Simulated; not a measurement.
W: single-point calculation

The run: single-point calculation of W (Im-3m, 1 atom in the cell). Method and program: DFT LDA, scalar-relativistic, plane waves, PAW, no spin polarisation.

The structure derives from an entry of the Crystallography Open Database. Figures and captions count atoms from 1; the log counts them from 0 in places.

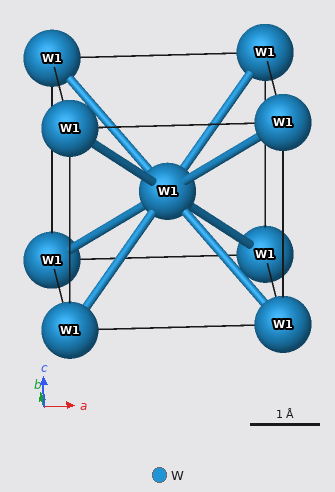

Figure 1. The structure (ball-and-stick view of the cell 2 times as large as that of the calculation, set on its symmetry axes, seen at an oblique angle; atoms are numbered from 1 in the order of the input).

The input
```yaml
crystal:
  lattice:
    - [2.7157534949, 0.0, 0.0]
    - [-0.905251165, 2.5604369497, 0.0]
    - [0.905251165, 1.2802184748, 2.2174034432]
  atoms:
    - { symbol: W, position: [0.0, 0.0, 0.0] }
basis:
  ecutwfc: 420
kpoints:
  mp_grid: { grid: [13, 13, 15] }
hamiltonian:
  xc: lda
scf:
  occupations: { method: gaussian, width: 0.1 }
output:
  forces: true
  stress: true
  eigenvalues: true
```

Launched with:
```bash
dft run input.yaml --threads 1 --pin off --max-ram 2560MiB --backend cpu --events-out ev --progress --plain --runs-dir out
```

What the program printed
```
Warning: crystal.symmetry: narrowed to the stabiliser of the k-point mesh — unitary ops 48 → 4; excluded 44 operations that carry a point of the 13×13×15 mesh (shift [0, 0, 0]) off the mesh (the run samples exactly the mesh kpoints.mp_grid names, as under crystal.symmetry.detect: false, and its converged state has the mesh's symmetry, not the crystal's; ε∞, the Born charges and the force constants of a linear response (`dielectric:` by the response, `phonons.method: dfpt`) are averaged over those of the crystal's operations that the state keeps within a tolerance, where `mesh_tensors`, `unaveraged_element` or `gamma_mean_max_change_ev_ang2` stands beside them; a row that `dielectric.field_direction` solves alone is averaged likewise, with nothing beside; a Γ-centred mesh of equal divisions is mapped onto itself by every operation and keeps the whole group, as does a half-shifted one under kpoints.further_shifts: images)
Engine: dft, x86_64-unknown-linux-gnu
Pseudopotentials: kind: paw
Pseudopotential: W, paw, valence charge 14, recommended cutoff 420 eV (normal), W.paw
Functional definition: SPW92
  exchange = slater_x
  correlation = pw_c
Crystal: 1 atoms, lattice volume = 15.419 Å³
Basis set: ecut = 420 eV, 321 PW (Γ)
Bands: 11, of which v1, the nominal top of the filled ones, is band 7 counted from 1 (6 counted from 0)
Symmetry: 4 space group operations
k-points: 686 of 2535
Non-local potential: W, projectors of the file, l = 0: 3, l = 1: 2, l = 2: 2, l = 3: 1
PAW form: soft (Blöchl's): semilocal exchange-correlation on the pseudo side does not see the compensation charge
PAW frozen core: W, regenerated for the run's functional, and the local potential with it (the file was generated under x = pbe(κ = 0.804, μ = 0.2195149727645171), c = pbe(β = 0.06672455060314922))
PAW one-centre angular grid: W, 590 points (default); XC on 64 Gauss nodes
Initial density: superposition of atomic densities (neutral atoms: chi_scale 0, normalization atom), corrected by the library's trained network
Initial wavefunctions: pseudopotential atomic-orbital guess
Functional: x = slater, c = lda
SCF iter   1: F=—  HF=-10129.855739 eV  |F-HF|=—  |Δ(HF+E_count)|=         —  Δρ=4.67e-3  dr2=2.12e-3  ethr=1.77e-3  ⟨swp⟩=5.0  Hψ=39570  notcnv=0
preconditioner: auto → none  [metal: Δε(μ)=0.020 eV  Ē_g=9.277 eV  σ=0.100 eV  W_gap=0.11  n_scr=0 (ndim 8)  ℏωp=23.2 eV  f_vac=0.000  D(μ)=0.29/eV (n_scr^D=0)]
SCF iter   2: F=—  HF=-10129.854857 eV  |F-HF|=—  |Δ(HF+E_count)|=   8.83e-4  Δρ=2.05e-3  dr2=2.29e-4  ethr=1.52e-5  ⟨swp⟩=1.9  Hψ=14295  notcnv=0
SCF iter   3: F=—  HF=-10129.854869 eV  |F-HF|=—  |Δ(HF+E_count)|=   1.28e-5  Δρ=4.97e-4  dr2=9.01e-6  ethr=1.64e-6  ⟨swp⟩=2.2  Hψ=9860  notcnv=0
SCF iter   4: F=—  HF=-10129.854871 eV  |F-HF|=—  |Δ(HF+E_count)|=   1.28e-6  Δρ=4.47e-5  dr2=2.54e-7  ethr=6.43e-8  ⟨swp⟩=2.3  Hψ=11297  notcnv=0
iter 5 did not close the SCF: its close was put off for the readings that it lacked (scf_convergence_deferred on its scf_iter line)
SCF iter   5: F=-10129.854871 eV  HF=-10129.854871 eV  |F-HF|=1.02e-9  |Δ(HF+E_count)|=   1.26e-7  Δρ=6.33e-6  dr2=1.81e-9  ethr=1.82e-9  ⟨swp⟩=2.0  Hψ=11073  notcnv=0
SCF iter   6: F=-10129.854871 eV  HF=-10129.854871 eV  |F-HF|=2.18e-11  |Δ(HF+E_count)|=  4.78e-10  Δρ=4.90e-7  dr2=2.68e-11  ethr=1.29e-11  ⟨swp⟩=1.3  Hψ=23852  notcnv=0
SCF 1 converged in 6 iterations: F = -10129.854871 eV  dr2 = 2.68e-11
  greatest PAW one-centre occupation: 1.000 electrons in one spin orbital (limit 2), on the W atom at site 0 (counted from 0), in its partial waves of l = 0
SCF converged after 6 iterations
Free energy (F): -10129.854871 eV
Harris-Foulkes:  -10129.854871 eV  (|F-HF|=2.18e-11)
Internal energy: -10129.853460 eV  (E = F + TS)
E sigma→0 (E₀):  -10129.854165 eV
Entropy (-TS):   -0.001410 eV (-1.410 meV/atom)
Fermi energy:    22.955527 eV
--- Per-component energies (eV) ---
  E_band       = -76.509096
  E_kinetic    = 452.011446
  E_local      = -585.975418  (includes V_loc(G=0)·N_el)
  E_nonlocal   = 6.321264
  E_hartree    = 210.552376
  E_xc         = -265.650007
  E_vxc        = -239.714479  (∫ρ·V_xc dr)
  E_paw        = -8309.719861  (= ΣΔE_a)
  E_vpaw       = -130.256470  (= ΣTr[D̂ρ^β])
  E_aug_tail   = -0.000070  (compensation charges beyond the density's cutoff)
  E_ewald      = -1637.676344
  E_core_change = 0.283153  (= ΣΔE_core)
  E_smearing   = -0.001410  (= −TS)
  E_closure    = 0.000000  (closes the sum)
  Σ components = -10129.854871   (vs F -10129.854871, Δ=0.00e0)
--- Forces (eV/Å), atoms counted from 1 ---
  atom   1  W      0.00000000    -0.00000000     0.00000000
  max |Σ_I F_I| component: 9.86e-32 eV/Å
--- Stress (GPa, compression-positive) ---
       -0.802772       0.353306       0.137393
        0.353306      -0.552947       0.194303
        0.137393       0.194303       0.842526
  P = ⅓ Tr σ = -0.1711 GPa (-1.711 kbar)
--- Band table (eV; the first three rows and the last of 686) ---
  k-point 0: bands = ["-51.0962", "-14.6335", "-14.6325", "-14.6296", "13.2386", "21.6614", "21.6633", "21.6649", "25.2204", "25.2210", "37.6514"]
  k-point 1: bands = ["-51.0896", "-14.6966", "-14.6529", "-14.6339", "13.4619", "21.5269", "21.6341", "21.8816", "25.0074", "25.2236", "37.8401"]
  k-point 2: bands = ["-51.0710", "-14.8822", "-14.7109", "-14.6350", "14.0929", "21.1681", "21.4938", "22.5214", "24.6220", "25.2461", "38.2705"]
  k-point 685: bands = ["-50.8323", "-15.6219", "-15.6092", "-15.6081", "16.9778", "17.0190", "27.7106", "27.7137", "28.1844", "31.0894", "32.2612"]
```

Results in brief

- outcome: converged
- space group (tolerance 0.01 Å): Im-3m (229)
- electrons treated: 14
- free energy: −10129.8549 eV
- Fermi energy: 22.956 eV
- gap on the k-point mesh: none (metallic)
- pressure: −0.17 GPa
- largest force (length of the vector): under 0.001 eV/Å
- hardware: 1 thread of Intel Xeon (Granite Rapids), 192 GiB of memory available, shared host
- wall time: 2.9 s
- peak memory: 0.42 GiB

Remarks

The program warns: the k-point mesh lowers the symmetry that the run can use. Spin–orbit coupling is left out, which matters for W.
